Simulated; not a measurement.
# Cost against accuracy in the optics of GaS (model structure)

Settings are changed, step by step, from a base run on GaS (model structure). The structure is a model built here, which may or may not match a known phase.

Calculated with an electronic-structure code; DFT, PBE, plane-wave PAW, default files, scalar-relativistic, independent-particle optical response without local fields.

## Step 1: The structure

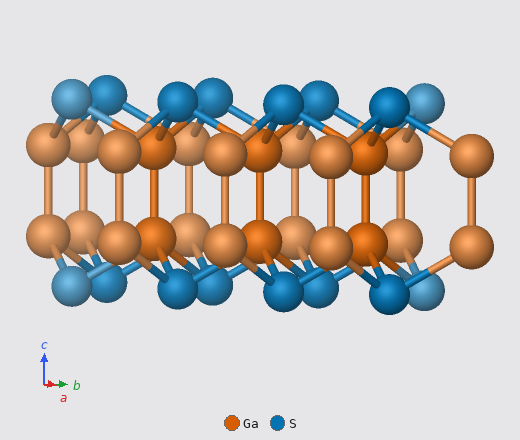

Start, viewed from the side, with the c axis up; gallium orange, sulfur blue. 1×2×1 cells are drawn. Some periodic images of atoms are drawn too.

The cell holds 4 atoms: 2 Ga and 2 S. Its edges and angles: a = 6.120 Å, b = 3.533 Å, c = 32.819 Å, α = 90.0°, β = 90.0°, γ = 30.0°. All Se replaced by S in a single layer of GaSe. Vacuum lies along c. The height across the vacuum is the one that the program set for its solve, not the one typed.

## Step 2: Relaxation

The structure was built or cut out here, so it is relaxed before any spectrum is computed.

This step: DFT, PBE, plane-wave PAW, default files, scalar-relativistic, relaxation.

The input, input.yaml:

```yaml
crystal:
  lattice:
    - [6.11977209, 0.0, 0.0]
    - [3.05988605, 1.76662603, 0.0]
    - [0.0, 0.0, 20.7757]
  atoms:
    - { symbol: Ga, position: [0.66666667, 0.0, 0.44718543] }
    - { symbol: Ga, position: [0.66666667, 0.0, 0.55281457] }
    - { symbol: S, position: [0.0, 0.0, 0.39147689] }
    - { symbol: S, position: [0.0, 0.0, 0.60852311] }
  periodic: [true, true, false]
kpoints:
  mp_grid: { grid: [15, 15, 1] }
scf:
  occupations: { method: fermi_dirac, width: 0.05 }
hamiltonian:
  xc: pbe
  pseudopotentials: { kind: paw }
output:
  forces: true
  stress: true
relax:
  f_tol: 0.02
  max_steps: 50
  cell: {}
```

On the command line:

```bash
$ dft run input.yaml --threads 4 --pin off --max-ram 8192MiB --backend cpu --events-out ev --progress --plain --runs-dir out
```

Numbers of over 12 decimals in the logs are rounded to 6 here.

Output:

```text
[...]
F+E_penalty+E_count = -9372.79503136 eV   max|allowed force component| = 8.693e-4 eV/Å   (the final SCF, on the basis selected at the relaxed cell)
  cell:  # Å, volume = 374.2858 Å³
    - [6.285461, -8.89472430626819e-9, 0.0]
    - [3.142731, 1.814456, 0.0]
    - [0.0, 0.0, 32.818574305708]
  atoms:
    - { symbol: Ga, position: [0.666667, 0.0, 0.278874] }
    - { symbol: Ga, position: [0.666667, 0.0, 0.354173] }
    - { symbol: S, position: [0, 0, 0.245862] }
    - { symbol: S, position: [0, 0, 0.387185] }
[key lines of the parts left out:]
SCF converged after 8 iterations
Free energy (F): -9372.795031 eV
Fermi energy:    -4.977546 eV
P = ½ c Tr σ = 0.0005 N/m
```

Elapsed: 25 s, on 4 threads of Arm Neoverse V2, shared host; peak memory 0.76 GiB; 97 s of CPU time.

With the open boundary the program solves in a cell lengthened to 32.8 Å along the normal; volumes below are of that cell.

Relaxation path:

```csv
step,energy less that of the first step (eV),largest force component (eV/Å),volume (Å³)
1,0.0000,3.0486,354.81
2,-0.3401,0.8108,370.66
3,-0.3842,0.3136,373.33
4,-0.3892,0.1260,374.35
5,-0.3900,0.0011,374.29
6*,-0.3909,0.0009,374.29
```

Relaxation steps marked * repeat the geometry before them on a plane-wave basis chosen anew for their cell, so energy and pressure can jump there.

Forces are held to the 12 operations that the run works with; a distortion that breaks them can't arise in this run.

```csv
cell as run,before,after,change
a (Å),6.120,6.285,+2.7 %
b (Å),3.533,3.629,+2.7 %
```

The atoms that moved most (Å, along periodic axes as changes of fractional coordinates times the final cell, across vacuum about the mean position):

```csv
atom,dx,dy,dz,length
Ga1,0.000,0.000,-0.138,0.138
Ga2,0.000,0.000,0.138,0.138
S4,0.000,0.000,0.064,0.064
S3,0.000,0.000,-0.064,0.064
```

The relaxation ends with a largest force component of 8.7e-4 eV/Å.

## Step 3: Spectrum

The spectrum is a sum over vertical transitions between filled and empty bands at the fixed density, so many empty bands are needed.

This step: DFT, PBE, plane-wave PAW, default files, scalar-relativistic, independent-particle optical response without local fields.

The input, input.yaml:

```yaml
crystal:
  lattice:
    - [6.2854612268, -8.9e-09, 0.0]
    - [3.142730616, 1.8144563612, 0.0]
    - [0.0, 0.0, 19.64]
  atoms:
    - { symbol: Ga, position: [0.6666666667, 0.0, 0.4370866701] }
    - { symbol: Ga, position: [0.6666666667, 0.0, 0.5629133299] }
    - { symbol: S, position: [0.0, 0.0, 0.3819234799] }
    - { symbol: S, position: [0.0, 0.0, 0.6180765201] }
kpoints:
  mp_grid: { grid: [14, 14, 1] }
scf:
  occupations: { method: fixed }
hamiltonian:
  xc: pbe
  pseudopotentials: { kind: paw }
output:
  optics:
    e_range: [0, 10]
    de: 0.05
    sigma: 0.1
    nscf_kmesh: { grid: [27, 27, 1] }
    bands: { spectra_wanted_up_to: 10 }
```

Output:

```text
[...]
Crystal: 4 atoms, lattice volume = 223.988 Å³
Basis set: ecut = 420 eV, 4325 PW (Γ)
Bands: 23, of which v1, the nominal top of the filled ones, is band 19 counted from 1 (18 counted from 0)
[...]
k-points: 24 of 196 (time reversal used)
[...]
SCF 1 converged in 9 iterations: F = -9372.795212 eV  dr2 = 5.30e-12
[...]
SCF converged after 9 iterations
Free energy (F): -9372.795212 eV
[...]
Fermi energy:    -1.646082 eV
[...]
(head of the table of spectra)
# eps_inf(xx yy zz) = 3.558566 3.558566 3.331756
# eps_inf_bands = all
# eps_inf_summed_bands(xx yy zz) = 3.524746 3.524746 3.294046
# eps_inf_completed(xx yy zz) = 3.558566 3.558566 3.331756
# k_sum = mesh_cells
# eps2_relative_error = 0.0086
# eps_inf_relative_error = 0.0039
# f_sum_n_eff(xx yy zz) = 16.459861 16.459861 16.171121 of n_electrons = 38.000000
# f_sum_n_eff_momentum_only(xx yy zz) = 18.835276 18.835276 18.350382
# n_bands = 44
# n_bands_set_by = photon_energy
# valid_up_to_ev = 14.416180
# evaluated_top_ev = 30.750000
# all_electron_strengths = true
# band_completion = completed
# lanczos_steps = 9
# wanted_up_to_ev = 10.000000
# change_inside_cells = 0.0002 (estimated)
```

Elapsed: 44 s, on 4 threads; peak memory 1.5 GiB.

This step gave:

* static polarisability along x: 3.999 Å
* onset (0.5 % absorbance, or the direct gap if higher): 3.051 eV
* strongest absorbance peak: 4.811 eV
* peak absorbance: 31.40 %
* least direct gap on the mesh: 2.472 eV
* bands summed: 44
* spectra valid up to: 14.42 eV
* program's estimate of the k-sum error in Im epsilon: 0.86 %
* electrons in the f-sum: 16.46

The absorbance of the free sheet, E ∥ x or y has structure finer than the step of the table below, so its rows give means over 1 eV, whole bins alone (the curve runs from 0 to 10 eV). Peaks (eV: height): 4.0: 13.6, 4.8: 31.4, 7.0: 20.2.

The absorbance of the free sheet, E ∥ x or y by photon energy; means over each step:

```csv
photon energy (eV),"absorbance of the free sheet, E ∥ x or y (%)"
2,0
3,2.13
4,8.10
5,26.3
6,16.8
7,18.2
8,12.4
9,8.92
```

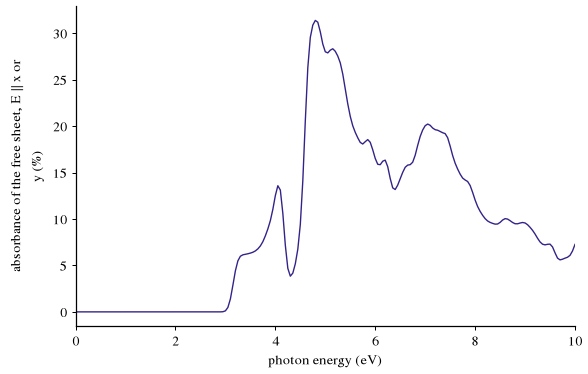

Absorbance of the free sheet, E ∥ x or y against photon energy.

## Step 4: Spin-orbit coupling

Does spin-orbit coupling matter here? It needs spinor wave functions, so it costs several times more.

This step: DFT, PBE, plane-wave PAW, default files, with spin-orbit coupling, independent-particle optical response without local fields.

Edit input.yaml of step 3 so:

```diff
@@ -16,3 +16,6 @@
   xc: pbe
-  pseudopotentials: { kind: paw }
+  pseudopotentials: { kind: paw_fr }
+magnetization:
+  noncollinear: true
+  spin_orbit: true
 output:
```

Output:

```text
[...]
Crystal: 4 atoms, lattice volume = 223.988 Å³
Basis set: ecut = 420 eV, 4325 PW (Γ)
Bands: 46, of which v1, the nominal top of the filled ones, is band 38 counted from 1 (37 counted from 0)
[...]
k-points: 24 of 196 (time reversal used)
[...]
SCF 1 converged in 12 iterations: F = -9372.966915 eV  dr2 = 1.64e-12
[...]
SCF converged after 12 iterations
Magnetization: |M| = 0.0000 μB,  M = (+0.0000, +0.0000, +0.0000) μB
[...]
Free energy (F): -9372.966915 eV
[...]
Fermi energy:    -1.645100 eV
[...]
(head of the table of spectra)
# eps_inf(xx yy zz) = 3.559004 3.559004 3.331077
# eps_inf_bands = all
# eps_inf_summed_bands(xx yy zz) = 3.524586 3.524586 3.292578
# eps_inf_completed(xx yy zz) = 3.559004 3.559004 3.331077
# k_sum = mesh_cells
# eps2_relative_error = 0.0086
# eps_inf_relative_error = 0.0039
# f_sum_n_eff(xx yy zz) = 16.420998 16.420998 16.118955 of n_electrons = 38.000000
# f_sum_n_eff_momentum_only(xx yy zz) = 18.782362 18.782362 18.289854
# n_bands = 87
# n_bands_set_by = photon_energy
# valid_up_to_ev = 14.408954
# evaluated_top_ev = 30.900000
# all_electron_strengths = true
# band_completion = completed
# lanczos_steps = 9
# wanted_up_to_ev = 10.000000
# change_inside_cells = 0.0003 (estimated)
```

It took 5.3 min on 4 threads; peak memory 4 GiB.

Numbers from this step:

```
onset (0.5 % absorbance, or the direct gap if higher) : 3.047 eV
strongest absorbance peak                             : 4.813 eV
peak absorbance                                       : 31.44 %
least direct gap on the mesh                          : 2.469 eV
bands summed                                          : 87
spectra valid up to                                   : 14.41 eV
electrons in the f-sum                                : 16.42
```

The absorbance of the free sheet has structure finer than the step of the table below, so its rows give means over 1 eV, whole bins alone (the curve runs from 0 to 10 eV). Peaks (eV: height): base run 4.0: 13.6, 4.8: 31.4, 7.0: 20.2; spin-orbit coupling 4.0: 13.6, 4.8: 31.4, 7.1: 20.3.

The runs together. The absorbance of the free sheet by photon energy; means over each step:

```csv
photon energy (eV),base run (%),spin-orbit coupling (%)
2,0,6.4e-4
3,2.13,2.13
4,8.10,8.12
5,26.3,26.2
6,16.8,16.8
7,18.2,18.2
8,12.4,12.5
9,8.92,8.93
```

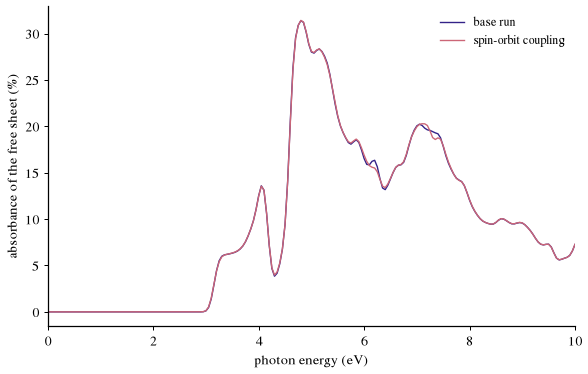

Absorbance of the free sheet, plotted against photon energy.

The static polarisability stays at 4.00 Å, the least direct gap stays at 2.47 eV, the onset stays at 3.05 eV and the strongest peak stays at 4.81 eV, at 7.3 times the base run's time.

## Step 5: Line width, 0.2 eV

The broadening is typed; it stands in for lifetimes and for the finite mesh, and it sets peak heights.

This step: DFT, PBE, plane-wave PAW, default files, scalar-relativistic, independent-particle optical response without local fields.

Edit input.yaml of step 4 so:

```diff
@@ -16,6 +16,3 @@
   xc: pbe
-  pseudopotentials: { kind: paw_fr }
-magnetization:
-  noncollinear: true
-  spin_orbit: true
+  pseudopotentials: { kind: paw }
 output:
@@ -24,3 +21,3 @@
     de: 0.05
-    sigma: 0.1
+    sigma: 0.2
     nscf_kmesh: { grid: [27, 27, 1] }
```

Output:

```text
[...]
Crystal: 4 atoms, lattice volume = 223.988 Å³
Basis set: ecut = 420 eV, 4325 PW (Γ)
Bands: 23, of which v1, the nominal top of the filled ones, is band 19 counted from 1 (18 counted from 0)
[...]
k-points: 24 of 196 (time reversal used)
[...]
SCF 1 converged in 9 iterations: F = -9372.795212 eV  dr2 = 5.30e-12
[...]
SCF converged after 9 iterations
Free energy (F): -9372.795212 eV
[...]
Fermi energy:    -1.646082 eV
[...]
(head of the table of spectra)
# eps_inf(xx yy zz) = 3.560045 3.560045 3.333294
# eps_inf_bands = all
# eps_inf_summed_bands(xx yy zz) = 3.527368 3.527368 3.297098
# eps_inf_completed(xx yy zz) = 3.560045 3.560045 3.333294
# k_sum = mesh_cells
# eps2_relative_error = 0.0055
# eps_inf_relative_error = 0.0039
# f_sum_n_eff(xx yy zz) = 16.538759 16.538759 16.262316 of n_electrons = 38.000000
# f_sum_n_eff_momentum_only(xx yy zz) = 18.933907 18.933907 18.481240
# n_bands = 45
# n_bands_set_by = photon_energy
# valid_up_to_ev = 14.570696
# evaluated_top_ev = 31.600000
# all_electron_strengths = true
# band_completion = completed
# lanczos_steps = 9
# wanted_up_to_ev = 10.000000
# change_inside_cells = 0.0002 (estimated)
```

It took 45 s on 4 threads; peak memory 1.5 GiB.

Numbers from this step:

| Item | Value |
| --- | --- |
| static polarisability along x | 4.001 Å |
| onset (0.5 % absorbance, or the direct gap if higher) | 2.957 eV |
| strongest absorbance peak | 4.870 eV |
| peak absorbance | 29.72 % |
| least direct gap on the mesh | 2.472 eV |
| bands summed | 45 |
| spectra valid up to | 14.57 eV |
| program's estimate of the k-sum error in Im epsilon | 0.55 % |
| electrons in the f-sum | 16.54 |

The absorbance of the free sheet has structure finer than the step of the table below, so its rows give means over 0.5 eV, whole bins alone (the curve runs from 0 to 10 eV). Peaks (eV: height): base run 4.05: 13.6, 4.80: 31.4, 7.05: 20.2; line width, 0.2 eV 4.00: 11.0, 4.85: 29.7, 7.10: 19.7.

The runs together. The absorbance of the free sheet by photon energy; means over each step:

```csv
photon energy (eV),base run (%),"line width, 0.2 eV (%)"
2.5,0,0.00118
3.0,1.20,1.41
3.5,6.43,6.36
4.0,10.1,9.66
4.5,13.8,15.2
5.0,29.1,28.6
5.5,21.9,22.2
6.0,17.0,16.9
6.5,14.7,15.1
7.0,19.1,18.9
7.5,17.5,17.4
8.0,12.1,12.2
8.5,9.72,9.76
9.0,9.22,9.16
9.5,6.82,6.93
```

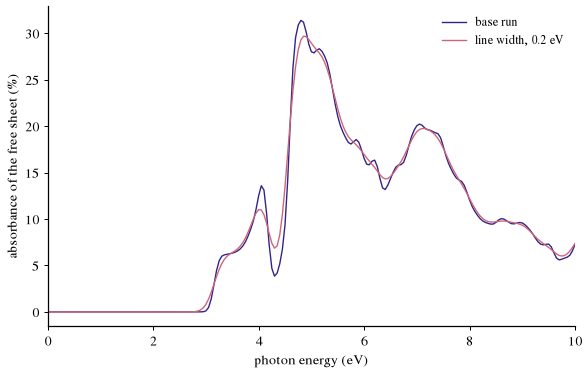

Absorbance of the free sheet against photon energy.

The static polarisability stays at 4.00 Å, the least direct gap stays at 2.47 eV, the onset goes from 3.05 to 2.96 eV and the strongest peak goes from 4.81 to 4.87 eV, at about the same cost.

## Step 6: One more variant

In this try the input is made faulty on purpose, to show what that does.

Edit input.yaml of step 5 so:

```diff
@@ -14,2 +14,3 @@
   occupations: { method: fixed }
+  max_iter: 60
 hamiltonian:
@@ -21,3 +22,3 @@
     de: 0.05
-    sigma: 0.2
+    sigma: "0.1 nm"
     nscf_kmesh: { grid: [27, 27, 1] }
```

Output:

```text
Error: YAML parse error: error: line 23 column 12: expected [energy], got [length] (`nm`)
  --> <input>:23:12
   |
21 |     e_range: [0, 10]
22 |     de: 0.05
23 |     sigma: "0.1 nm"
   |            ^ expected [energy], got [length] (`nm`)
24 |     nscf_kmesh: { grid: [27, 27, 1] }
25 |     bands: { spectra_wanted_up_to: 10 }
   |
```

Wall time 0.02 s (4 threads); peak memory 0.022 GiB.

The run ended with an error.

The program's message: “Error: YAML parse error: error: line 23 column 12: expected [energy], got [length] (`nm`)”

The change that led to it: output.optics.sigma = "0.1 nm".

The cure is to go back to the base run's input.

## Step 7: Functional LDA

Another local or semilocal functional on the same cell shows how much of the result is the choice of functional.

This step: DFT, LDA, plane-wave PAW, default files, scalar-relativistic, independent-particle optical response without local fields.

Edit input.yaml of step 6 so:

```diff
@@ -14,5 +14,4 @@
   occupations: { method: fixed }
-  max_iter: 60
 hamiltonian:
-  xc: pbe
+  xc: lda
   pseudopotentials: { kind: paw }
@@ -22,3 +21,3 @@
     de: 0.05
-    sigma: "0.1 nm"
+    sigma: 0.1
     nscf_kmesh: { grid: [27, 27, 1] }
```

Output:

```text
[...]
Crystal: 4 atoms, lattice volume = 223.988 Å³
Basis set: ecut = 420 eV, 4325 PW (Γ)
Bands: 23, of which v1, the nominal top of the filled ones, is band 19 counted from 1 (18 counted from 0)
[...]
k-points: 24 of 196 (time reversal used)
[...]
SCF 1 converged in 10 iterations: F = -9155.446477 eV  dr2 = 4.15e-13
[...]
SCF converged after 10 iterations
Free energy (F): -9155.446477 eV
[...]
Fermi energy:    -1.864949 eV
[...]
(head of the table of spectra)
# eps_inf(xx yy zz) = 3.714699 3.714699 3.444367
# eps_inf_bands = all
# eps_inf_summed_bands(xx yy zz) = 3.681181 3.681181 3.407186
# eps_inf_completed(xx yy zz) = 3.714699 3.714699 3.444367
# k_sum = mesh_cells
# eps2_relative_error = 0.0095
# eps_inf_relative_error = 0.0039
# f_sum_n_eff(xx yy zz) = 16.473023 16.473023 16.195299 of n_electrons = 38.000000
# f_sum_n_eff_momentum_only(xx yy zz) = 18.947504 18.947504 18.482339
# n_bands = 44
# n_bands_set_by = photon_energy
# valid_up_to_ev = 14.508323
# evaluated_top_ev = 30.850000
# all_electron_strengths = true
# band_completion = completed
# lanczos_steps = 9
# wanted_up_to_ev = 10.000000
# change_inside_cells = 0.0002 (estimated)
```

Run time: 45 s. Hardware: 4 threads; peak memory 1.5 GiB; 2.9 min of CPU time.

Read-outs, printed or worked out from the files:

* static polarisability along x: 4.243 Å
* onset (0.5 % absorbance, or the direct gap if higher): 2.893 eV
* strongest absorbance peak: 4.648 eV
* peak absorbance: 32.30 %
* least direct gap on the mesh: 2.299 eV
* bands summed: 44
* spectra valid up to: 14.51 eV
* program's estimate of the k-sum error in Im epsilon: 0.95 %
* electrons in the f-sum: 16.47

The absorbance of the free sheet has structure finer than the step of the table below, so its rows give means over 0.5 eV, whole bins alone (the curve runs from 0 to 10 eV). Peaks (eV: height): base run 4.05: 13.6, 4.80: 31.4, 7.05: 20.2; functional LDA 4.00: 13.3, 4.65: 32.3, 6.85: 21.4.

The runs together. Table of absorbance of the free sheet by photon energy; means over each step:

```csv
photon energy (eV),base run (%),functional LDA (%)
2.5,0,9.4e-5
3.0,1.20,3.10
3.5,6.43,6.70
4.0,10.1,9.88
4.5,13.8,21.9
5.0,29.1,27.4
5.5,21.9,19.6
6.0,17.0,16.1
6.5,14.7,15.6
7.0,19.1,19.8
7.5,17.5,15.8
8.0,12.1,10.9
8.5,9.72,9.23
9.0,9.22,8.76
9.5,6.82,6.47
```

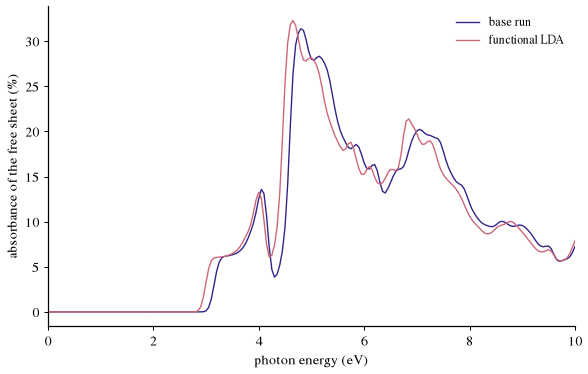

Absorbance of the free sheet, plotted against photon energy.

The static polarisability goes from 4.00 to 4.24 Å, the least direct gap goes from 2.47 to 2.30 eV, the onset goes from 3.05 to 2.89 eV and the strongest peak goes from 4.81 to 4.65 eV, at about the same cost.

[end of part 1 of 2]

[Logs are printed without paths, hosts, clocks, repeated set-up lines and the standing remarks that a program may print on its own settings, such as how far it seeks lower states.]

[Hosts, paths, dates, database ids (printed as entryN), source tags and the programs' standing remarks are cut or masked in the printed files.]
